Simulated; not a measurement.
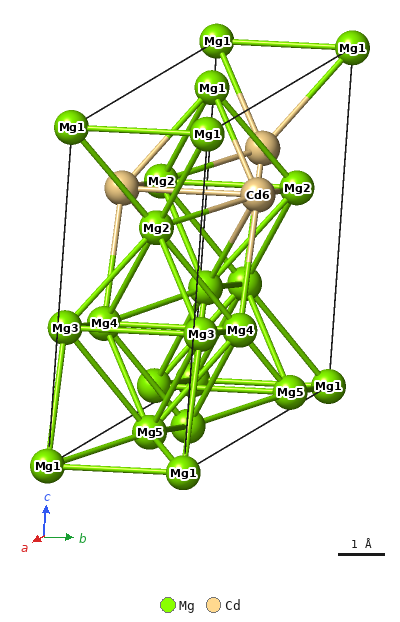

*The structure as given in the input (ball-and-stick view of the cell 2 times as large as that of the calculation, set on its symmetry axes, seen slightly off an axis; atoms are numbered from 1 in the order of the input).*

Near neighbours in the crystal (not all of them lie inside the picture): Mg has 2 Cd at 3.10 to 3.16 Å and 10 Mg at 3.08 to 3.22 Å; Mg has 3 Cd at 3.11 to 3.14 Å and 9 Mg at 3.10 to 3.17 Å; Mg has 1 Cd at 3.14 Å and 11 Mg at 3.12 to 3.17 Å; Cd has 2 Cd at 3.12 Å and 10 Mg at 3.10 to 3.16 Å.

**Single-point calculation of Mg5Cd (charge +0.25)**

Mg5Cd (6 atoms in the cell, total charge +0.25), computed with DFT r2SCAN, scalar-relativistic, plane waves, PAW, no spin polarisation.

The structure derives from a Materials Project entry. Figures and captions count atoms from 1; the log counts them from 0 in places.

Input:
```yaml
crystal:
  lattice:
    - [0.0, -3.12421934, 0.0]
    - [-5.7834987348, 1.56210967, 0.0]
    - [1.9108364186, 0.0, -7.2820669148]
  atoms:
    - { symbol: Mg, position: [0.00297035, 0.0059407, 0.99904182] }
    - { symbol: Mg, position: [0.33067636, 0.66135272, 0.66899888] }
    - { symbol: Mg, position: [0.94677575, 0.8935515, 0.39346594] }
    - { symbol: Mg, position: [0.66859294, 0.33718588, 0.33486286] }
    - { symbol: Mg, position: [0.27616963, 0.55233926, 0.05115653] }
    - { symbol: Cd, position: [0.60814797, 0.21629594, 0.71913997] }
total_charge: 0.25
basis:
  ecutwfc: 500
  fft_grid_basis: typed
kpoints:
  mp_grid: { grid: [12, 12, 6] }
hamiltonian:
  xc: r2scan
  pseudopotentials: { kind: paw }
scf:
  occupations: { method: gaussian, width: 0.05 }
output:
  forces: true
  stress: true
  eigenvalues: true
  bader: true
  write_density: true
  volumetric_format: npy
```

Launch command:
```bash
dft run input.yaml --threads 2 --pin off --max-ram 4096MiB --backend cpu --events-out ev --progress --plain --runs-dir out
```

Output:
```
Engine: dft, aarch64-unknown-linux-gnu
Pseudopotentials: kind: paw
Pseudopotential: Mg, paw, valence charge 10, recommended cutoff 500 eV (meta_gga), Mg.paw
Pseudopotential: Cd, paw, valence charge 20, recommended cutoff 500 eV (meta_gga), Cd.paw
Functional definition: r2SCAN
  parameter k0 = 0.174
  parameter k1 = 0.065
  parameter a1 = 4.9479
  exchange = r2scan_x(k0 = k0, k1 = k1, a1 = a1)
  correlation = r2scan_c
Crystal: 6 atoms, lattice volume = 131.579 Å³
Basis set: ecut = 500 eV, 3345 PW (Γ), exchange–correlation on 96×180×240 points (64 copies of the dense FFT grid, shifted against one another)
Bands: 42, of which v1, the nominal top of the filled ones, is band 35 counted from 1 (34 counted from 0)
Symmetry: 2 space group operations
Space group: Cm (ITA 8), of the structure as read, at distance tolerance 5.1e-5 Å
k-points: 242 of 864 (time reversal used)
Non-local potential: Mg, projectors of the file, l = 0: 3, l = 1: 2, l = 2: 1
Non-local potential: Cd, projectors of the file, l = 0: 3, l = 1: 2, l = 2: 2, l = 3: 1
PAW form: soft (Blöchl's): semilocal exchange-correlation on the pseudo side does not see the compensation charge
PAW frozen core: Mg, regenerated for the run's functional (the file was generated under x = pbe(κ = 0.804, μ = 0.2195149727645171), c = pbe(β = 0.06672455060314922))
PAW frozen core: Cd, regenerated for the run's functional (the file was generated under x = pbe(κ = 0.804, μ = 0.2195149727645171), c = pbe(β = 0.06672455060314922))
PAW one-centre angular grid: Mg, 302 points (default); XC on 224 Gauss nodes
PAW one-centre angular grid: Cd, 590 points (default); XC on 160 Gauss nodes
Initial density: superposition of atomic densities (neutral atoms scaled as one to the charged cell's electrons: chi_scale 0, normalization atom), corrected by the library's trained network
Initial wavefunctions: pseudopotential atomic-orbital guess
Functional: x = r2scan, c = r2scan; τ floored in thin density (d = 2e-4 eV/Å³)
SCF iter   1: F=—  HF=-17902.384084 eV  |F-HF|=—  |Δ(HF+E_count)|=         —  Δρ=1.93e-2  dr2=4.80e-1  dr2_τ=3.66e-3  ethr=1.77e-3  ⟨swp⟩=9.7  Hψ=42998  notcnv=0  defer=41
preconditioner: auto → Kerker (q_TF=auto, 2.454 Å⁻¹)  [metal: Δε(μ)=0.003 eV  Ē_g=9.277 eV  σ=0.050 eV  W_gap=0.04  n_scr=30 (ndim 8)  ℏωp=15.1 eV  f_vac=0.000  D(μ)=2.00/eV (n_scr^D=8)]
SCF iter   2: F=—  HF=-17902.281306 eV  |F-HF|=—  |Δ(HF+E_count)|=   1.03e-1  Δρ=7.98e-3  dr2=1.33e-1  dr2_τ=2.41e-3  ethr=6.88e-4  ⟨swp⟩=2.0  Hψ=15974  notcnv=0  defer=483
SCF iter   3: F=—  HF=-17902.257252 eV  |F-HF|=—  |Δ(HF+E_count)|=   2.41e-2  Δρ=2.12e-3  dr2=2.07e-2  dr2_τ=3.26e-4  ethr=1.91e-4  ⟨swp⟩=2.1  Hψ=13564  notcnv=0  defer=483
SCF iter   4: F=—  HF=-17902.255209 eV  |F-HF|=—  |Δ(HF+E_count)|=   2.04e-3  Δρ=5.09e-4  dr2=1.15e-3  dr2_τ=6.44e-6  ethr=2.97e-5  ⟨swp⟩=2.0  Hψ=12204  notcnv=0  defer=483
SCF iter   5: F=—  HF=-17902.255017 eV  |F-HF|=—  |Δ(HF+E_count)|=   1.92e-4  Δρ=1.94e-4  dr2=7.55e-5  dr2_τ=1.72e-6  ethr=1.65e-6  ⟨swp⟩=2.0  Hψ=12276  notcnv=0  defer=483
SCF iter   6: F=—  HF=-17902.254994 eV  |F-HF|=—  |Δ(HF+E_count)|=   2.35e-5  Δρ=5.36e-5  dr2=3.18e-6  dr2_τ=1.39e-7  ethr=1.08e-7  ⟨swp⟩=2.6  Hψ=16615  notcnv=0  defer=483
SCF iter   7: F=—  HF=-17902.254994 eV  |F-HF|=—  |Δ(HF+E_count)|=   7.27e-7  Δρ=1.48e-5  dr2=4.50e-7  dr2_τ=4.34e-9  ethr=4.56e-9  ⟨swp⟩=2.0  Hψ=17900  notcnv=0  defer=483
SCF iter   8: F=-17902.254994 eV  HF=-17902.254994 eV  |F-HF|=2.18e-9  |Δ(HF+E_count)|=   4.98e-8  Δρ=3.44e-6  dr2=2.06e-8  dr2_τ=4.90e-10  ethr=1.43e-10  ⟨swp⟩=9.8  Hψ=40968  notcnv=0
SCF 1 converged in 8 iterations: F = -17902.254994 eV  dr2 = 2.06e-8
  greatest PAW one-centre occupation: 1.001 electrons in one spin orbital (limit 2), on the Cd atom at site 5 (counted from 0), in its partial waves of l = 0
```

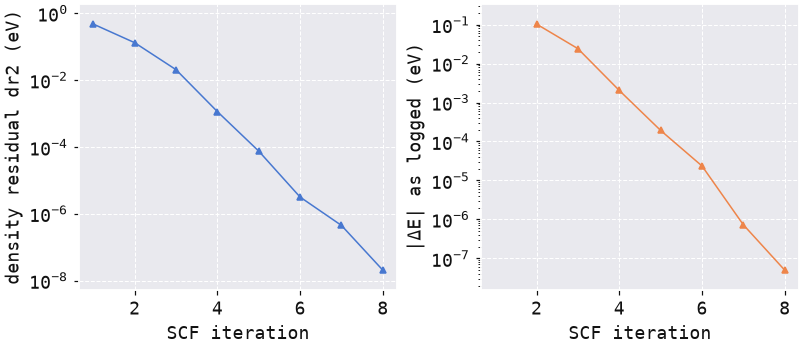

*Convergence of the self-consistent field: density residual dr2 and size of the energy change against the SCF iteration.*

The residual falls at every step.

```
SCF converged after 8 iterations
Free energy (F): -17902.254994 eV
Harris-Foulkes:  -17902.254994 eV  (|F-HF|=2.18e-9)
Internal energy: -17902.252369 eV  (E = F + TS)
E sigma→0 (E₀):  -17902.253682 eV
Entropy (-TS):   -0.002625 eV (-0.438 meV/atom)
Fermi energy:    7.382782 eV
--- Per-component energies (eV) ---
  E_band       = -2332.363667
  E_kinetic    = 875.610356
  E_local      = -11800.505353  (includes V_loc(G=0)·N_el)
  E_nonlocal   = 510.924558
  E_hartree    = 4631.420667
  E_xc         = -299.714630
  E_vxc        = -437.716931  (∫ρ·V_xc dr)
  E_paw        = -5584.836612  (= ΣΔE_a)
  E_vpaw       = -773.995386  (= ΣTr[D̂ρ^β])
  E_aug_tail   = -0.000002  (compensation charges beyond the density's cutoff)
  E_vtau       = 30.482402  (kinetic-family band-sum trace: ∫τ·v_τ [+ j·A + Jᵃ·Aᵃ] dr)
  E_ewald      = -6234.455542
  E_core_change = -0.695811  (= ΣΔE_core)
  E_smearing   = -0.002625  (= −TS)
  E_closure    = 0.000000  (closes the sum)
  E_deformation_potential = 3.081327  (in the stress; not in F)
  Σ components = -17902.254994   (vs F -17902.254994, Δ=0.00e0)
--- Forces (eV/Å), atoms counted from 1 ---
  atom   1  Mg     0.00456804    -0.00000000     0.00893834
  atom   2  Mg     0.03580300     0.00000000    -0.00334725
  atom   3  Mg    -0.00191110     0.00000000    -0.00240487
  atom   4  Mg     0.00327643    -0.00000000    -0.00852056
  atom   5  Mg    -0.03102015     0.00000000    -0.00022175
  atom   6  Cd    -0.01072392     0.00000000     0.00554356
  max |Σ_I F_I| component: 1.25e-5 eV/Å
--- Stress (GPa, compression-positive) ---
        0.468277       0.000000      -0.070983
        0.000000       1.864360      -0.000000
       -0.070983      -0.000000      -0.071488
  P = ⅓ Tr σ = 0.7537 GPa (7.537 kbar)
--- Band table (eV; the first three rows and the last of 242) ---
  k-point 0: bands = ["-98.4623", "-71.6107", "-71.6086", "-71.5958", "-71.5836", "-71.4732", "-58.5882", "-58.5863", "-58.5724", "-36.7190", "-36.7134", "-36.7112", "-36.7053", "-36.6962", "-36.6944", "-36.6942", "-36.6908", "-36.6830", "-36.6795", "-36.6767", "-36.6695", "-36.5731", "-36.5693", "-36.5590", "-2.2411", "-1.8948", "-1.8712", "-1.5695", "-1.5637", "-0.4920", "2.5836", "2.7635", "4.7535", "4.8348", "5.4258", "6.3423", "9.5353", "9.9890", "11.2863", "11.7861", "12.5838", "13.0321"]
  k-point 1: bands = ["-98.4623", "-71.6107", "-71.6087", "-71.5958", "-71.5836", "-71.4732", "-58.5882", "-58.5863", "-58.5724", "-36.7190", "-36.7138", "-36.7108", "-36.7055", "-36.6961", "-36.6945", "-36.6938", "-36.6910", "-36.6830", "-36.6796", "-36.6766", "-36.6695", "-36.5731", "-36.5693", "-36.5590", "-2.2410", "-1.8946", "-1.8706", "-1.5695", "-1.5637", "-0.4128", "1.7540", "3.7348", "4.5734", "5.0660", "5.2822", "6.7511", "8.6040", "9.7866", "10.7210", "11.6269", "13.5582", "14.2732"]
  k-point 2: bands = ["-98.4623", "-71.6107", "-71.6087", "-71.5958", "-71.5836", "-71.4732", "-58.5882", "-58.5863", "-58.5724", "-36.7188", "-36.7143", "-36.7104", "-36.7060", "-36.6960", "-36.6946", "-36.6929", "-36.6913", "-36.6830", "-36.6797", "-36.6766", "-36.6695", "-36.5731", "-36.5694", "-36.5590", "-2.2409", "-1.8942", "-1.8694", "-1.5695", "-1.5637", "-0.1888", "1.0240", "4.4297", "4.7115", "5.0747", "5.7129", "7.3947", "7.7862", "8.2024", "9.7910", "12.7337", "15.3798", "15.7514"]
  k-point 241: bands = ["-98.4613", "-71.6093", "-71.6073", "-71.5945", "-71.5823", "-71.4719", "-58.5927", "-58.5866", "-58.5848", "-36.7200", "-36.7176", "-36.7149", "-36.7097", "-36.7092", "-36.7047", "-36.6981", "-36.6927", "-36.6913", "-36.6901", "-36.6801", "-36.6762", "-36.5807", "-36.5719", "-36.5680", "-2.0703", "-2.0528", "-1.7907", "-1.7681", "-1.4372", "4.3147", "4.6824", "5.0782", "5.4101", "6.1937", "6.3322", "8.4509", "8.8379", "9.8540", "9.9920", "10.1925", "10.5584", "10.8207"]
--- Bader charges: 6 sites ---
  site symbol  charge [e]  shift [e] shared [e]
     0     Mg      0.9966     0.0000     0.5603
     1     Mg      1.0568     0.0000     0.5208
     2     Mg      0.9608     0.0000     0.6765
     3     Mg      0.8927     0.0000     0.2095
     4     Mg      0.7006     0.0000     0.3154
     5     Cd     -2.0031     0.0000    -2.0325
  maxima off the nuclei: 4, with 2.3543 electrons
  on the straight line to a nucleus their density falls by 9.7e-4 to 7.8e-3 of itself; PAW files or a low cutoff
  can make one that falls by little (a run on other files and one at a higher cutoff tell): if they did, read the shared
  charge, to which what the maxima have on the atom's side is counted
  estimated error of the sums over rays = 8.1e-4 e
```

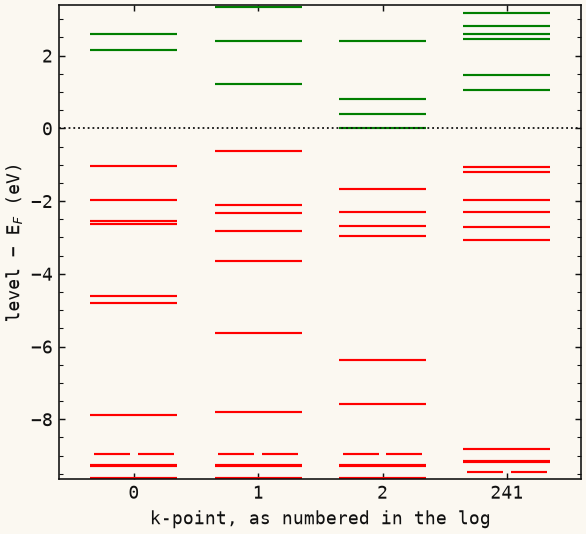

*Kohn–Sham levels near the Fermi level (dotted) at the few k-points that the log prints; levels within 0.02 eV of each other stand side by side.*

The system is metallic on the full mesh.

Key numbers:

- outcome: converged
- space group (tolerance 0.01 Å): Cm (8)
- electrons treated: 69.750
- free energy: −17902.2550 eV
- Fermi energy: 7.383 eV
- gap on the k-point mesh: none (metallic)
- pressure: 0.75 GPa
- largest force (length of the vector): 0.036 eV/Å
- hardware: 2 threads of Arm Neoverse N1, 98 GiB of memory available, shared host
- wall time: 5.2 min (CPU time 10 min)
- peak memory: 1.4 GiB
